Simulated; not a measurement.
**WS2: energy over the lattice constants a and c**

Aim: map the energy of WS2 (R3m, No. 160; 3 atoms in the cell) over two coordinates, and find its wells, ridges and stiffness.

Method: DFT PBEsol+D3(BJ), scalar-relativistic, plane waves, PAW.

4 further runs of the same task are left out: 3 that didn't finish, 1 set aside as unsound or not needed.

**1. The structure to begin with**

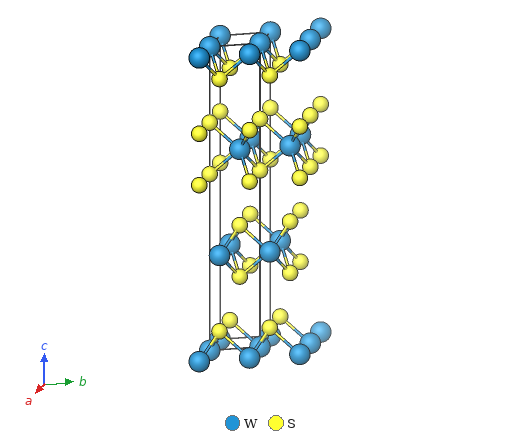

The starting structure, seen slightly off an axis (tungsten blue, sulfur yellow). 2×2×1 cells are drawn. Atoms on the faces are drawn again on the opposite ones. The cell drawn here is the conventional one.

As a file:

```
CELL_PARAMETERS angstrom
1.57900 0.91164 6.16333
-1.57900 0.91164 6.16333
0.00000 -1.82327 6.16333
ATOMIC_POSITIONS crystal
W 0.00000 0.00000 0.00000
S 0.75030 0.75030 0.75030
S 0.58100 0.58100 0.58100
```

Source of the structure: the Crystallography Open Database.

**2. Probe: one point at the start**

File input.yaml:

```yaml
crystal:
  lattice:
    - [1.5790003843, 0.9116362969, 6.16333]
    - [-1.5790003843, 0.9116362969, 6.16333]
    - [0.0, -1.8232725938, 6.16333]
  atoms:
    - { symbol: W, position: [0.0, 0.0, 0.0] }
    - { symbol: S, position: [0.7503, 0.7503, 0.7503] }
    - { symbol: S, position: [0.581, 0.581, 0.581] }
basis:
  ecutwfc: 420
kpoints:
  mp_grid: { grid: [6, 6, 6] }
hamiltonian:
  xc: pbesol
  pseudopotentials: { kind: paw, paw: { folder: soft_1 } }
  dispersion: d3bj
scf:
  occupations: { method: gaussian, width: 0.1 }
output:
  forces: true
  stress: true
  eigenvalues: true
```

Launch:

```console
$ dft run input.yaml --threads 1 --pin off --max-ram 2048MiB --backend cpu --events-out ev --progress --plain --runs-dir out
```

Output, cut to the lines that bear on the results:

```text
Warning: <dir> the record states the generating functional pbe (its physics header spells it `PBE`), which answers neither for hamiltonian.xc's functional nor for the pbesol family's — results may be inconsistent (PPs are generated against a specific XC)
[...]
Warning: RAYON_NUM_THREADS=1 ignored (pool sized by the plan → 1); use --threads N
[...]
Pseudopotentials: kind: paw
Pseudopotential: W, paw, valence charge 14, recommended cutoff 420 eV (normal), <dir>
Pseudopotential: S, paw, valence charge 6, recommended cutoff 420 eV (normal), <dir>
Functional definition: PBEsol
[...]
Crystal: 3 atoms, lattice volume = 53.232 Å³
Basis set: ecut = 420 eV, 1011 PW (Γ), FFT grids on a1−a3, a2−a3, a3, exchange–correlation on 48×48×90 points (8 copies of the dense FFT grid, shifted against one another)
[...]
SCF iter   7: F=-12031.233566 eV  HF=-12031.233566 eV  |F-HF|=6.10e-9  |Δ(HF+E_count)|=   4.99e-8  Δρ=1.28e-5  dr2=5.64e-8  ethr=3.85e-10  ⟨swp⟩=8.3  Hψ=3176  notcnv=0
[...]
SCF converged after 7 iterations
Free energy (F): -12031.233566 eV
[...]
E sigma→0 (E₀):  -12031.233566 eV
Fermi energy:    12.080411 eV
[...]
--- Forces (eV/Å), atoms counted from 1 ---
  atom   1  W     -0.00000000    -0.00000000    -0.59888747
  atom   2  S      0.00000000     0.00000000     0.25441134
  atom   3  S      0.00000000    -0.00000000     0.34444149
[...]
--- Stress (GPa, compression-positive) ---
       -4.478457       0.000000       0.000000
        0.000000      -4.478457      -0.000000
        0.000000      -0.000000      -3.608327
  P = ⅓ Tr σ = -4.1884 GPa (-41.884 kbar)
--- Band table (eV; the first three rows and the last of 32) ---
  k-point 0: bands = ["-62.9619", "-27.2421", "-27.0521", "-27.0521", "-4.0749", "-2.0556", "3.8979", "8.0443", "8.0443", "9.3022", "9.3022", "10.0356", "10.3650", "13.7782", "13.7782", "14.1425", "14.1425"]
[...]
```

Run time: 6.7 s. Hardware: 1 thread of Arm Neoverse N1, shared host; peak memory 0.31 GiB.

Read-out: pressure -4.2 GPa, largest force 0.60 eV/Å, gap on this mesh 0.97 eV. By this gap the next run takes a mesh of 12×12×12 and a smearing of 0.02 eV.

**3. Full relaxation**

Changes to input.yaml since step 2:

```diff
@@ -12,3 +12,3 @@
 kpoints:
-  mp_grid: { grid: [6, 6, 6] }
+  mp_grid: { grid: [12, 12, 12] }
 hamiltonian:
@@ -18,3 +18,3 @@
 scf:
-  occupations: { method: gaussian, width: 0.1 }
+  occupations: { method: gaussian, width: 0.02 }
 output:
@@ -23 +23,10 @@
   eigenvalues: true
+  write_density: true
+  write_potential: true
+  elf: true
+  volumetric_format: npy
+relax:
+  adjacent_minimum: "off"
+  f_tol: 0.005
+  max_steps: 80
+  cell: { stress_tol: 0.05 }
```

Launch:

```console
$ dft run input.yaml --threads 1 --pin off --max-ram 2048MiB --backend cpu --events-out ev --progress --plain --runs-dir out
```

Output:

```text
Warning: <dir> the record states the generating functional pbe (its physics header spells it `PBE`), which answers neither for hamiltonian.xc's functional nor for the pbesol family's — results may be inconsistent (PPs are generated against a specific XC)
Warning: <dir> the record states the generating functional pbe (its physics header spells it `PBE`), which answers neither for hamiltonian.xc's functional nor for the pbesol family's — results may be inconsistent (PPs are generated against a specific XC)
Warning: RAYON_NUM_THREADS=1 ignored (pool sized by the plan → 1); use --threads N
basis.fft_grid_basis auto: the FFT boxes are laid along the combinations [[1, -1, 0], [0, 1, 0], [0, -1, 1]] of the cell's own vectors, 3.158, 6.427 and 3.158 Å long. The dense box has 24×45×24 points. Along the cell's own vectors, as sized, it would have 45×45×45, 3.52 times as many. Of the 6 symmetry operations that the crystal satisfies within crystal.symmetry.tolerance (time reversal apart; of a slab, those that keep its plane) the dense box along the cell's own vectors carries 6, and the one as laid loses 4 of those. basis.fft_grid_basis: typed keeps the cell's own vectors: state it where this run's energies or levels are differenced outside the engine with another run's, or held beside a run that keeps those vectors. Those combinations have planes normal to reciprocal vector 3, as the cell's own vectors have. Each planar average written beside output.write_density, output.write_potential has a row for each plane of the box: 24. The volumetric files lie along those combinations, not along the cell's own vectors: a cube or XSF file states them, and fields.json those of NumPy files.
Engine: dft, aarch64-unknown-linux-gnu
[... 4 set-up lines as earlier in the session ...]
  exchange = pbesol_x
  correlation = pbesol_c
Crystal: 3 atoms, lattice volume = 53.232 Å³
Basis set: ecut = 420 eV, 1011 PW (Γ), FFT grids on a1−a2, a2, −a2+a3, exchange–correlation on 48×90×48 points (8 copies of the dense FFT grid, shifted against one another)
Bands: 17, of which v1, the nominal top of the filled ones, is band 13 counted from 1 (12 counted from 0)
Symmetry: 6 space group operations
Space group: R3m (ITA 160), of the structure as read, at distance tolerance 3.8e-5 Å
k-points: 189 of 1728 (time reversal used)
Non-local potential: W, projectors of the file, l = 0: 3, l = 1: 2, l = 2: 2, l = 3: 1
Non-local potential: S, projectors of the file, l = 0: 2, l = 1: 2, l = 2: 1
PAW form: soft (Blöchl's): semilocal exchange-correlation on the pseudo side does not see the compensation charge
PAW frozen core: W, regenerated for the run's functional, and the local potential with it (the file was generated under x = pbe(κ = 0.804, μ = 0.2195149727645171), c = pbe(β = 0.06672455060314922))
PAW frozen core: S, regenerated for the run's functional, and the local potential with it (the file was generated under x = pbe(κ = 0.804, μ = 0.2195149727645171), c = pbe(β = 0.06672455060314922))
PAW one-centre angular grid: W, 590 points (default); XC on 64 Gauss nodes
PAW one-centre angular grid: S, 110 points (default); XC on 64 Gauss nodes
Initial density: superposition of atomic densities (chi_scale 0.1, normalization cell, long waves kept (reshape's long-wave potential 0.03 eV rms))
Initial wavefunctions: pseudopotential atomic-orbital guess
Functional: x = pbesol(κ = 0.804, μ = 0.12345679012345678), c = pbesol(β = 0.046)
SCF iter   1: F=—  HF=-12031.693987 eV  |F-HF|=—  |Δ(HF+E_count)|=         —  Δρ=4.07e-2  dr2=1.55e0  ethr=3.10e-3  ⟨swp⟩=6.4  Hψ=20132  notcnv=0
preconditioner: auto → none  [insulator: Δε(μ)=0.808 eV  Ē_g=8.953 eV  σ=0.020 eV  W_gap=1.00  n_scr=16 (ndim 8)  ℏωp=21.6 eV  f_vac=0.001  D(μ)=0.00/eV (n_scr^D=0)  ε∞_Penn≈6.8]
SCF iter   2: F=—  HF=-12031.279863 eV  |F-HF|=—  |Δ(HF+E_count)|=   4.14e-1  Δρ=1.77e-2  dr2=1.99e-1  ethr=3.10e-3  ⟨swp⟩=3.1  Hψ=7275  notcnv=0
SCF iter   3: F=—  HF=-12031.240688 eV  |F-HF|=—  |Δ(HF+E_count)|=   3.92e-2  Δρ=9.29e-3  dr2=2.44e-2  ethr=7.67e-4  ⟨swp⟩=2.7  Hψ=5198  notcnv=0
SCF iter   4: F=—  HF=-12031.235397 eV  |F-HF|=—  |Δ(HF+E_count)|=   5.29e-3  Δρ=1.07e-3  dr2=7.92e-4  ethr=9.39e-5  ⟨swp⟩=2.5  Hψ=5275  notcnv=0
SCF iter   5: F=—  HF=-12031.235310 eV  |F-HF|=—  |Δ(HF+E_count)|=   8.77e-5  Δρ=1.72e-4  dr2=1.77e-5  ethr=3.04e-6  ⟨swp⟩=2.4  Hψ=5088  notcnv=0
SCF iter   6: F=—  HF=-12031.235312 eV  |F-HF|=—  |Δ(HF+E_count)|=   2.24e-6  Δρ=3.92e-5  dr2=7.23e-7  ethr=6.80e-8  ⟨swp⟩=2.5  Hψ=5842  notcnv=0
SCF iter   7: F=-12031.235312 eV  HF=-12031.235312 eV  |F-HF|=7.25e-9  |Δ(HF+E_count)|=   5.29e-8  Δρ=1.29e-5  dr2=5.79e-8  ethr=3.85e-10  ⟨swp⟩=13.3  Hψ=28437  notcnv=0
SCF 1 converged in 7 iterations: F = -12031.235312 eV  dr2 = 5.79e-8
relax step   1: F+E_penalty+E_count = -12031.23531181 eV  Δ(F+E_penalty+E_count) = +0.000e0 eV  max|allowed force component| = 6.006e-1 eV/Å  Δτ_max = 0.0000 Å  P = -4.191 GPa  Ω = 53.232 Å³  (7 SCF iters, dr2 threshold 1.00e-7 eV, accepted)
Crystal: 3 atoms, lattice volume = 47.529 Å³
Basis set: ecut = 420 eV, 955 PW (Γ), FFT grids on a1−a2, a2, −a2+a3, exchange–correlation on 48×90×48 points (8 copies of the dense FFT grid, shifted against one another)
Initial density: handed on by an earlier stage of this run
Initial wavefunctions: those handed on with the density
iter 1 solved again at ethr=4.24e-4 eV; its pass at ethr=3.10e-3 eV (dr2=1.10e-1 eV) is discarded
SCF iter   1: F=—  HF=-12031.273670 eV  |F-HF|=—  |Δ(HF+E_count)|=         —  Δρ=9.90e-3  dr2=1.13e-1  ethr=4.24e-4  ⟨swp⟩=2.0  Hψ=22683  notcnv=0
preconditioner: auto → none  [insulator: Δε(μ)=0.618 eV  Ē_g=9.141 eV  σ=0.020 eV  W_gap=1.00  n_scr=10 (ndim 8)  ℏωp=22.9 eV  f_vac=0.000  D(μ)=0.00/eV (n_scr^D=0)  ε∞_Penn≈7.3]
SCF iter   2: F=—  HF=-12031.251002 eV  |F-HF|=—  |Δ(HF+E_count)|=   2.27e-2  Δρ=4.24e-3  dr2=9.36e-3  ethr=4.24e-4  ⟨swp⟩=2.9  Hψ=5742  notcnv=0
SCF iter   3: F=—  HF=-12031.248988 eV  |F-HF|=—  |Δ(HF+E_count)|=   2.01e-3  Δρ=2.21e-3  dr2=1.02e-3  ethr=3.60e-5  ⟨swp⟩=2.8  Hψ=5615  notcnv=0
SCF iter   4: F=—  HF=-12031.248888 eV  |F-HF|=—  |Δ(HF+E_count)|=   9.94e-5  Δρ=3.61e-4  dr2=5.35e-5  ethr=3.93e-6  ⟨swp⟩=2.6  Hψ=4771  notcnv=0
SCF iter   5: F=—  HF=-12031.248884 eV  |F-HF|=—  |Δ(HF+E_count)|=   4.41e-6  Δρ=4.03e-5  dr2=8.32e-7  ethr=2.06e-7  ⟨swp⟩=2.2  Hψ=4556  notcnv=0
SCF iter   6: F=-12031.248884 eV  HF=-12031.248884 eV  |F-HF|=1.35e-8  |Δ(HF+E_count)|=   6.44e-8  Δρ=1.05e-5  dr2=3.92e-8  ethr=1.15e-9  ⟨swp⟩=13.1  Hψ=28053  notcnv=0
SCF 2 converged in 6 iterations: F = -12031.248884 eV  dr2 = 3.92e-8
relax step   2: F+E_penalty+E_count = -12031.24888381 eV  Δ(F+E_penalty+E_count) = -1.357e-2 eV  max|allowed force component| = 3.633e-1 eV/Å  Δτ_max = 0.1276 Å  P = +3.442 GPa  Ω = 47.529 Å³  energy of the carried Pulay correction = +1.939e-3 eV  (6 SCF iters, dr2 threshold 3.00e-7 eV, accepted)
Crystal: 3 atoms, lattice volume = 49.879 Å³
Basis set: ecut = 420 eV, 973 PW (Γ), FFT grids on a1−a2, a2, −a2+a3, exchange–correlation on 48×90×48 points (8 copies of the dense FFT grid, shifted against one another)
iter 1 solved again at ethr=1.17e-4 eV; its pass at ethr=3.10e-3 eV (dr2=3.05e-2 eV) is discarded
SCF iter   1: F=—  HF=-12031.295861 eV  |F-HF|=—  |Δ(HF+E_count)|=         —  Δρ=4.27e-3  dr2=2.89e-2  ethr=1.17e-4  ⟨swp⟩=2.0  Hψ=22135  notcnv=0
preconditioner: auto → none  [insulator: Δε(μ)=0.790 eV  Ē_g=9.015 eV  σ=0.020 eV  W_gap=1.00  n_scr=16 (ndim 8)  ℏωp=22.3 eV  f_vac=0.005  D(μ)=0.00/eV (n_scr^D=0)  ε∞_Penn≈7.1]
SCF iter   2: F=—  HF=-12031.290272 eV  |F-HF|=—  |Δ(HF+E_count)|=   5.59e-3  Δρ=1.83e-3  dr2=2.09e-3  ethr=1.11e-4  ⟨swp⟩=2.9  Hψ=5738  notcnv=0
SCF iter   3: F=—  HF=-12031.289784 eV  |F-HF|=—  |Δ(HF+E_count)|=   4.88e-4  Δρ=9.02e-4  dr2=2.22e-4  ethr=8.02e-6  ⟨swp⟩=2.0  Hψ=4636  notcnv=0
SCF iter   4: F=—  HF=-12031.289772 eV  |F-HF|=—  |Δ(HF+E_count)|=   1.16e-5  Δρ=1.80e-4  dr2=9.24e-6  ethr=8.52e-7  ⟨swp⟩=2.2  Hψ=4554  notcnv=0
iter 5 did not close the SCF: its close was put off for the readings that it lacked (scf_convergence_deferred on its scf_iter line)
SCF iter   5: F=-12031.289773 eV  HF=-12031.289773 eV  |F-HF|=7.44e-9  |Δ(HF+E_count)|=   8.37e-7  Δρ=2.06e-5  dr2=1.45e-7  ethr=3.55e-8  ⟨swp⟩=2.1  Hψ=4913  notcnv=0
SCF iter   6: F=-12031.289773 eV  HF=-12031.289773 eV  |F-HF|=5.26e-9  |Δ(HF+E_count)|=   4.43e-8  Δρ=4.03e-6  dr2=9.81e-9  ethr=5.56e-10  ⟨swp⟩=9.4  Hψ=25342  notcnv=0
SCF 3 converged in 6 iterations: F = -12031.289773 eV  dr2 = 9.81e-9
relax step   3: F+E_penalty+E_count = -12031.28977327 eV  Δ(F+E_penalty+E_count) = -4.089e-2 eV  max|allowed force component| = 6.259e-2 eV/Å  Δτ_max = 0.0483 Å  P = -0.699 GPa  Ω = 49.879 Å³  energy of the carried Pulay correction = +1.114e-3 eV  (6 SCF iters, dr2 threshold 3.00e-7 eV, accepted)
[... 12 lines left out ...]
relax step   4: F+E_penalty+E_count = -12031.29060485 eV  Δ(F+E_penalty+E_count) = -8.316e-4 eV  max|allowed force component| = 1.817e-1 eV/Å  Δτ_max = 0.0011 Å  P = +0.902 GPa  Ω = 49.458 Å³  energy of the carried Pulay correction = +1.259e-3 eV  (6 SCF iters, dr2 threshold 3.00e-7 eV, accepted)
[... 11 lines left out ...]
relax step   5: F+E_penalty+E_count = -12031.29248682 eV  Δ(F+E_penalty+E_count) = -1.882e-3 eV  max|allowed force component| = 1.194e-2 eV/Å  Δτ_max = 0.0166 Å  P = +0.000 GPa  Ω = 49.237 Å³  energy of the carried Pulay correction = +1.335e-3 eV  (6 SCF iters, dr2 threshold 3.00e-7 eV, accepted)
[... 12 lines left out ...]
relax step   6: F+E_penalty+E_count = -12031.29248659 eV  Δ(F+E_penalty+E_count) = +2.243e-7 eV  max|allowed force component| = 1.963e-3 eV/Å  Δτ_max = 0.0014 Å  P = -0.009 GPa  Ω = 49.273 Å³  energy of the carried Pulay correction = +1.323e-3 eV  (6 SCF iters, accepted)
Initial wavefunctions: pseudopotential atomic-orbital guess (no wavefunctions were taken with the density)
iter 1 solved again at ethr=1.27e-6 eV; its pass at ethr=3.10e-3 eV (dr2=3.30e-4 eV) is discarded
SCF iter   1: F=—  HF=-12031.291355 eV  |F-HF|=—  |Δ(HF+E_count)|=         —  Δρ=1.27e-4  dr2=1.01e-6  ethr=1.27e-6  ⟨swp⟩=3.0  Hψ=28419  notcnv=0
eigensolver tolerance schedule: the retry pair's looser diagonalisation over-reported the residual by 326.95 of it (diagonalisation noise at 0.15 of the residual, at the tolerance the schedule requests for it); recorded, not acted on — ethr = c·dr2/N_el stays at c = 1.0e-1
SCF iter   2: F=—  HF=-12031.291356 eV  |F-HF|=—  |Δ(HF+E_count)|=   1.05e-6  Δρ=6.27e-5  dr2=2.57e-7  ethr=3.87e-9  ⟨swp⟩=3.4  Hψ=6720  notcnv=0
SCF iter   3: F=—  HF=-12031.291357 eV  |F-HF|=—  |Δ(HF+E_count)|=   3.94e-7  Δρ=1.33e-5  dr2=1.28e-7  ethr=9.88e-10  ⟨swp⟩=2.2  Hψ=4932  notcnv=0
SCF iter   4: F=—  HF=-12031.291357 eV  |F-HF|=—  |Δ(HF+E_count)|=   2.03e-8  Δρ=2.83e-6  dr2=1.82e-9  ethr=4.94e-10  ⟨swp⟩=2.0  Hψ=4527  notcnv=0
SCF iter   5: F=—  HF=-12031.291357 eV  |F-HF|=—  |Δ(HF+E_count)|=  2.56e-10  Δρ=7.44e-7  dr2=1.76e-10  ethr=7.01e-12  ⟨swp⟩=2.9  Hψ=6051  notcnv=0
SCF iter   6: F=-12031.291357 eV  HF=-12031.291357 eV  |F-HF|=5.46e-12  |Δ(HF+E_count)|=  2.00e-11  Δρ=1.16e-7  dr2=1.11e-11  ethr=1.00e-12  ⟨swp⟩=7.9  Hψ=17682  notcnv=0
SCF 7 converged in 6 iterations: F = -12031.291357 eV  dr2 = 1.11e-11
relax step   7: F+E_penalty+E_count = -12031.29135658 eV  Δ(F+E_penalty+E_count) = +1.130e-3 eV  max|allowed force component| = 1.932e-3 eV/Å  Δτ_max = 0.0000 Å  P = -0.019 GPa  Ω = 49.273 Å³  stress off target by 3.06e-2 GPa  SCF on the basis re-selected at this cell (its energy is not comparable with the rows above)  (6 SCF iters)
basis re-selected at this cell: Δ(F+E_penalty+E_count) = +1.130e-3 eV, ΔP = -0.010 GPa vs the last step (what re-selecting the basis moved, of the pressure what is left beyond the Pulay correction that the steps carried, after the strain that the cell walked since its last selection, with what the two solves' SCF thresholds leave and, on support functions, any second-order correction that the steps lacked; it is no measure of the basis error at this ecutwfc). This SCF's stress stands 3.06e-2 GPa from its target on what of the cell is left free (relax.cell.stress_tol is 5.00e-2 GPa) and its largest allowed force component is 1.93e-3 eV/Å (relax.f_tol is 5.00e-3 eV/Å): within both
SCF converged after 6 iterations
Free energy (F): -12031.291357 eV
Harris-Foulkes:  -12031.291357 eV  (|F-HF|=5.46e-12)
Internal energy: -12031.291357 eV  (E = F + TS)
E sigma→0 (E₀):  -12031.291357 eV
Fermi energy:    13.496645 eV
--- Per-component energies (eV) ---
  E_band       = -156.903651
  E_kinetic    = 637.292193
  E_local      = -1490.570859  (includes V_loc(G=0)·N_el)
  E_nonlocal   = 47.032015
  E_hartree    = 616.004777
  E_xc         = -443.906534
  E_vxc        = -398.940198  (∫ρ·V_xc dr)
  E_paw        = -9635.853042  (= ΣΔE_a)
  E_vpaw       = -183.726450  (= ΣTr[D̂ρ^β])
  E_aug_tail   = 0.000154  (compensation charges beyond the density's cutoff)
  E_ewald      = -1760.381821
  E_disp       = -1.253996  (pairwise vdW)
  E_core_change = 0.345757  (= ΣΔE_core)
  E_smearing   = -0.000000  (= −TS)
  E_closure    = 0.000000  (closes the sum)
  Σ components = -12031.291357   (vs F -12031.291357, Δ=0.00e0)
--- Forces (eV/Å), atoms counted from 1 ---
  atom   1  W     -0.00000000    -0.00000000     0.00193180
  atom   2  S     -0.00000000    -0.00000000    -0.00125377
  atom   3  S      0.00000000    -0.00000000    -0.00067813
  max |Σ_I F_I| component: 1.02e-7 eV/Å
--- Stress (GPa, compression-positive) ---
       -0.013330       0.000000      -0.000000
        0.000000      -0.013330      -0.000000
       -0.000000      -0.000000      -0.030606
  P = ⅓ Tr σ = -0.0191 GPa (-0.191 kbar)
--- Band table (eV; the first three rows and the last of 189) ---
  k-point 0: bands = ["-61.5619", "-25.8764", "-25.6460", "-25.6460", "-3.0356", "-0.7046", "4.7727", "9.4113", "9.4113", "10.6599", "10.6599", "11.4695", "11.8919", "15.1548", "15.1548", "15.5850", "15.5850"]
  k-point 1: bands = ["-61.5603", "-25.8711", "-25.6748", "-25.6526", "-2.9082", "-0.6745", "4.9307", "9.0964", "9.5378", "10.2442", "10.4575", "11.4601", "11.9812", "15.0858", "15.2430", "15.3390", "15.5198"]
  k-point 2: bands = ["-61.5562", "-25.8567", "-25.7527", "-25.6707", "-2.5431", "-0.5873", "5.3598", "8.3646", "9.4257", "9.8837", "9.9963", "11.4060", "11.7415", "14.4812", "15.2433", "15.4442", "15.8741"]
  k-point 188: bands = ["-61.5619", "-25.8765", "-25.6460", "-25.6460", "-2.5927", "-1.5261", "6.3913", "8.6259", "9.3761", "9.3761", "10.7338", "10.7338", "13.1496", "15.2474", "15.2474", "15.3999", "15.3999"]
--- Relaxed structure (6 steps of the walk, 6 accepted, 1 SCFs on fresh bases) ---
  F+E_penalty+E_count = -12031.29135658 eV   max|allowed force component| = 1.932e-3 eV/Å   (the final SCF, on the basis selected at the relaxed cell)
  cell:  # Å, volume = 49.2731 Å³
    - [1.5602910594792367, 0.9008344632045034, 5.842627100428168]
    - [-1.5602910594792367, 0.9008344632045034, 5.842627100428168]
    - [-2.9141964246664294e-17, -1.8016689264090069, 5.842627100428168]
  atoms:
    - { symbol: W, position: [-0.0006394862213605043, -0.0006394862213605038, -0.0006394862213605039] }
    - { symbol: S, position: [0.7554704512763223, 0.7554704512763223, 0.7554704512763223] }
    - { symbol: S, position: [0.5764690349450381, 0.5764690349450381, 0.5764690349450381] }
```

It took 5.2 min on 1 thread of Arm Neoverse N1, shared host; peak memory 0.48 GiB.

The steps of the relaxation:

| step | energy from step 1 (eV/cell) | largest force component (eV/Å) | pressure (GPa) | volume (Å³) |
| --- | --- | --- | --- | --- |
| 1 | 0.0000 | 0.6006 | -4.19 | 53.23 |
| 2 | -0.0136 | 0.3633 | 3.44 | 47.53 |
| 3 | -0.0545 | 0.0626 | -0.70 | 49.88 |
| 4 | -0.0553 | 0.1817 | 0.90 | 49.46 |
| 5 | -0.0572 | 0.0119 | 0.00 | 49.24 |
| 6 | -0.0572 | 0.0020 | -0.01 | 49.27 |
| 7 | -0.0560 | 0.0019 | -0.02 | 49.27 |

Step 1 is the start. Step 7 repeats the geometry before it on a plane-wave basis chosen anew for that cell, so its energy need not be comparable with the rows above.

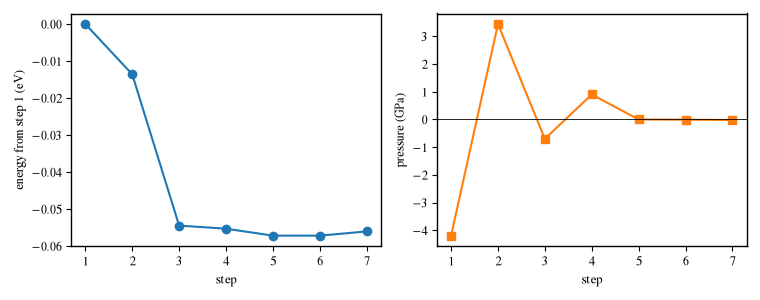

Energy and pressure along the relaxation.

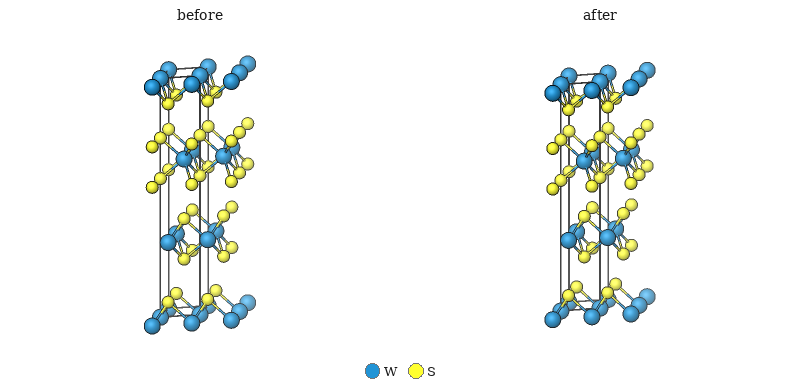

Before and after, at one scale.

Lengths and angles in the start's conventional setting:

|  | before | after | change |
| --- | --- | --- | --- |
| a (Å) | 3.158 | 3.121 | -1.2 % |
| b (Å) | 3.158 | 3.121 | -1.2 % |
| c (Å) | 18.490 | 17.528 | -5.2 % |
| volume (Å³/atom) | 17.74 | 16.42 | -7.4 % |
| shortest distance (Å) | 2.391 | 2.388 | -0.1 % |
| space group (0.01 Å) | R3m | R3m | same |

The run keeps the 6 symmetry operations of the start, so it could not have lowered the symmetry.

Axes a, b and c in the maps are those of this run's conventional cell (a, b, c = 3.121, 3.121, 17.528 Å).

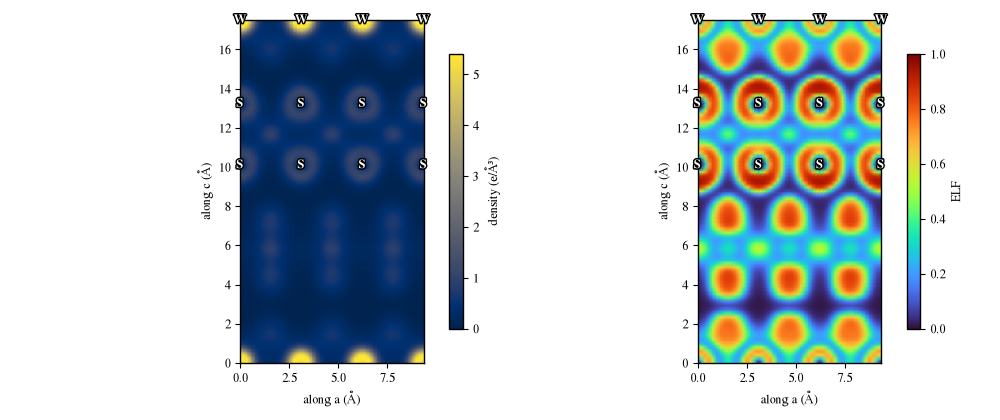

Density (left) and ELF (right) in a lattice plane of the grid's cell (edges 3.12 and 17.53 Å, at 0.000 of the third edge), which holds W and S. Only atoms in the plane are labelled. Both are smooth fields of the valence electrons: close to the nuclei they are not physical.

Outside the cores ELF peaks at 0.94 in the shell around S, 0.8 Å from S; 0.87 on the S–W line, 0.8 Å from S; 0.54 between the atoms, 1.8 Å from W.

(Continued in part 2 of 2.)
